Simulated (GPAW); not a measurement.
# A GW chain in GPAW: BaS (Fm-3m), part 2 of 2

Aim: the G0W0 gap of BaS (Fm-3m) on PBE, step by step.

GPAW 26.7.0; PBE and many-body steps on it, plane waves. Known limits of the many-body steps: not at the basis limit; no spin-orbit coupling.

So far. Step 3 (Bands along the symmetry lines): The gap is 2.132 eV, as in the run before at this level. Step 4 (Empty states on the mesh, 4×4×4 mesh, 428 bands): On this mesh the gap is 2.132 eV.

## 5. Screening and self-energy, 4×4×4 mesh, 194 bands, screening to 120 eV

Now the one-shot GW correction: screening in the RPA, then the self-energy of the levels asked for.

This step: G0W0 on PBE, plane waves, PAW.

The input, run.py:

```python
import json
import numpy as np
from gpaw.mpi import world
from gpaw.response.g0w0 import G0W0

gw = G0W0('full.gpw',
    filename='gw',
    kpts=[0, 5],
    bands=(6, 10),
    ecut=120,
    nbands=194,
    integrate_gamma='WS',
    ppa=True)
gw.calculate()
res = {mode: {k: v for k, v in r.items() if k != 'sigma_eskwn'}
       for mode, r in gw.all_results.items()}

if world.rank == 0:
    with open('result.json', 'w') as f:
        json.dump(res, f, default=lambda x: x.tolist())
```

Command:

```bash
> mpirun -n 4 gpaw python run.py
```

Numbers of over 12 decimals in the logs are rounded to 6 here.

Output:

```text
Using integrator: PointIntegrator
FrequencyGridDescriptor(from 0.000+0.000j to 0.000+27.211j eV, 2 points)
Nonperiodic BCs:  [False False False]
Using integrator: PointIntegrator
FrequencyGridDescriptor(from 0.000+0.000j to 0.000+27.211j eV, 2 points)
Nonperiodic BCs:  [False False False]
  ___  _ _ _
 |   || | | |
 | | || | | |
 |__ ||_____|
 |___|

BZ k-points: Symmetries present (total): 48

  [... matrices ...]
64 k-points: 4 x 4 x 4 Monkhorst-Pack grid + [1/8,1/8,1/8]
8 k-points in the irreducible part of the Brillouin zone
       k-points in crystal coordinates                weights
   0:     0.00000000    0.00000000    0.00000000          1/64
   1:     0.25000000    0.25000000    0.00000000          6/64
   2:     0.25000000    0.25000000    0.25000000          8/64
   3:     0.50000000    0.25000000   -0.25000000          6/64
   4:     0.50000000    0.25000000    0.25000000         12/64
   5:     0.50000000    0.50000000    0.00000000          3/64
   6:     0.50000000    0.50000000    0.25000000         24/64
   7:     0.50000000    0.50000000    0.50000000          4/64

Distributing spins, k-points and bands (1 x 2 x 4) over 4 processes
Number of blocks: 1

Quasi particle states:
k-points (IBZ indices): [0, 5]
Band range: (6, 10)
  [... matrices ...]
Computational parameters:
Plane wave cut-off: 120 eV
Number of bands: 194
Coulomb cutoff: None
Broadening: 0.1 eV

fxc modes: GW
Kernel: RPA
Using Godby-Needs plasmon-pole approximation:
  Fitting energy: i*E0, E0 = 1.000 Hartree
Summing all q:

Calculating screened Coulomb potential
No Coulomb truncation
FrequencyGridDescriptor(from 0.000+0.000j to 0.000+27.211j eV, 2 points)
Removing empty qpoint cache files...

Calculating chi0 body with:
    Ground state adapter containing:
    Number of spins: 1
    Number of kpoints: 64
    Number of irreducible kpoints: 8
    Number of completely occupied states: 8
    Number of partially occupied states: 8
    Occupied states memory: 1.6875 M / cpu

    Linear response parametrization:
    q_c: [0.0, 0.0, 0.0]
    Number of frequency points: 2
    Planewave cutoff: 120.0
    Number of bands: 194
    Number of planewaves: 181
    Broadening (eta): 1e-06
    comm.size: 4
    kncomm.size: 4
    blockcomm.size: 1

    Memory estimate of potentially large arrays:
        chi0_wGG: 0.999786 M / cpu
Integrating chi0 body.

Symmetries of q_c:
    Direct symmetries (Uq -> q): 48
    Indirect symmetries (TUq -> q): 0
In total 48 allowed symmetries.

  [... matrices ...]
8 groups of equivalent kpoints. 87.5% reduction.

Integral kind: response function
Integrating chi0 head and wings.

Symmetries of q_c:
    Direct symmetries (Uq -> q): 48
    Indirect symmetries (TUq -> q): 0
In total 48 allowed symmetries.

  [... matrices ...]
8 groups of equivalent kpoints. 87.5% reduction.

Integral kind: response function wings

Calculating chi0 body with:
    Ground state adapter containing:
    Number of spins: 1
    Number of kpoints: 64
    Number of irreducible kpoints: 8
    Number of completely occupied states: 8
    Number of partially occupied states: 8
    Occupied states memory: 1.6875 M / cpu

    Linear response parametrization:
[... the further q-points ...]

Results:
f:      Occupation numbers
eps:     KS-eigenvalues [eV]
vxc:     KS vxc [eV]
exx:     Exact exchange [eV]
sigma:   Self-energies [eV]
dsigma:  Self-energy derivatives
Z:       Renormalization factors
qp:      QP-energies [eV]

k-point 0 (0): (0.000, 0.000, 0.000)                GW
band       f     eps     vxc     exx   sigma  dsigma       Z      qp
                                                                   GW
   6   1.000   4.862 -14.538 -17.551   1.753  -0.275   0.784   3.874
   7   1.000   4.862 -14.538 -17.551   1.753  -0.275   0.784   3.874
   8   0.000   8.483  -9.616  -5.634  -3.722  -0.205   0.830   8.700
   9   0.000   8.753  -9.953  -5.440  -3.862  -0.206   0.829   9.292

k-point 1 (5): (0.500, 0.500, 0.000)                GW
band       f     eps     vxc     exx   sigma  dsigma       Z      qp
                                                                   GW
   6   1.000   4.732 -14.595 -17.680   1.802  -0.273   0.785   3.724
   7   1.000   4.732 -14.595 -17.680   1.802  -0.273   0.785   3.724
   8   0.000   6.994  -8.659  -4.825  -3.498  -0.201   0.833   7.273
   9   0.000  10.812 -12.593  -7.512  -4.000  -0.213   0.825  11.703
```

Run time: 55 s. Hardware: 4 MPI ranks of Arm Neoverse V2, shared host; peak memory 1.3 GiB; 3.7 min of CPU time.

This step gave:

- G0W0 gap on the points computed: 3.399 eV
- least direct G0W0 gap on the computed points: 3.550 eV
- Z at the valence top: 0.7840
- Z at the conduction bottom: 0.8328
- starting gap on the mesh: 2.132 eV
- k of the valence top: 0, 0, 0
- k of the conduction bottom: 0.5, 0.5, 0

The gap on the mesh goes from 2.13 eV to 3.40 eV, a correction of +1.27 eV.

Limits: finite bands, cutoff and mesh; no spin-orbit coupling. v1 is the top filled band, c1 the lowest empty one. Levels before and after the correction, in eV, zero at the valence-band top of each column:

```tsv
	conduction bottom	valence top
Kohn-Sham	2.13	0.00
G0W0	3.40	0.00
```

```tsv
	level	energy (eV)
Kohn-Sham	Γ v2-v1	0.000
Kohn-Sham	Γ c1	3.621
Kohn-Sham	Γ c2	3.891
Kohn-Sham	(0.5 0.5 0) v2-v1	-0.130
Kohn-Sham	(0.5 0.5 0) c1	2.132
Kohn-Sham	(0.5 0.5 0) c2	5.950
G0W0	Γ v2-v1	0.000
G0W0	Γ c1	4.825
G0W0	Γ c2	5.418
G0W0	(0.5 0.5 0) v2-v1	-0.151
G0W0	(0.5 0.5 0) c1	3.399
G0W0	(0.5 0.5 0) c2	7.828
```

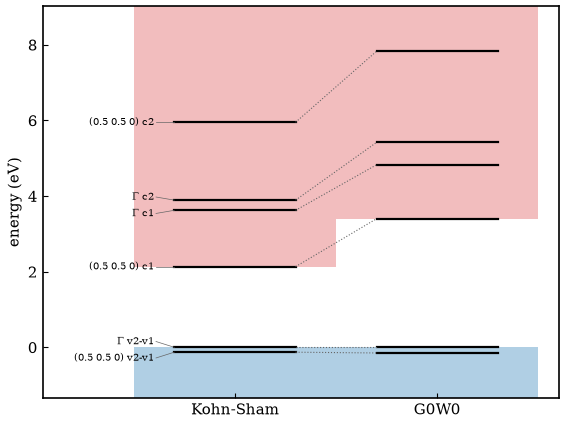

Levels before and after the correction. Shaded: valence and conduction bands.

## 6. Where the time went

Times are wall times on 4 MPI ranks of Arm Neoverse V2, shared host, good to a factor of about two.

```tsv
step	time	share	memory (GiB)
ground state	4.6 s	6 %	0.63
bands along the symmetry lines	7.1 s	9 %	0.68
empty states on the mesh	10 s	13 %	1.3
screening and self-energy	55 s	72 %	1.3
```

## 7. Summary of results

| Property | Result |
| --- | --- |
| PBE gap | 2.13 eV, indirect |
| G0W0 gap on the mesh | 3.40 eV |
| GW settings | 4×4×4 mesh, 194 bands, screening to 120 eV, Godby-Needs plasmon pole |
| known limits | not at the basis limit; no spin-orbit coupling |

**Reading.** G0W0 moves the gap on the mesh from 2.13 eV to 3.40 eV (+1.27 eV), with Z of 0.78 and 0.83 at the edges. Only 2 of the mesh's irreducible points were corrected, so a valley elsewhere could overtake. The dearest step here is «screening and self-energy». Bands and cutoff are finite, so the gap is not at the basis limit. The miss can reach some tenths of an eV and take either sign; the mesh is an error of its own. These stock PAW sets were not made for GW. In the G0W0 run levels were corrected at 2 k points alone, so a gap called «on the mesh» is the least over those, and an edge elsewhere would be missed. The many-body steps are scalar-relativistic: spin-orbit coupling is not in them.

[Paths, hosts, dates, memory and timing lines, banners, echoed tables and standing remarks are left out of the program output.]

[Logs are printed without paths, hosts, clocks, repeated set-up lines and the standing remarks that a program may print on its own settings, such as how far it seeks lower states.]

[Runs of the session that timed out or met a known fault of the program may be left out.]

[Hosts, paths, dates, database ids (printed as entryN), source tags and the programs' standing remarks are cut or masked in the printed files.]
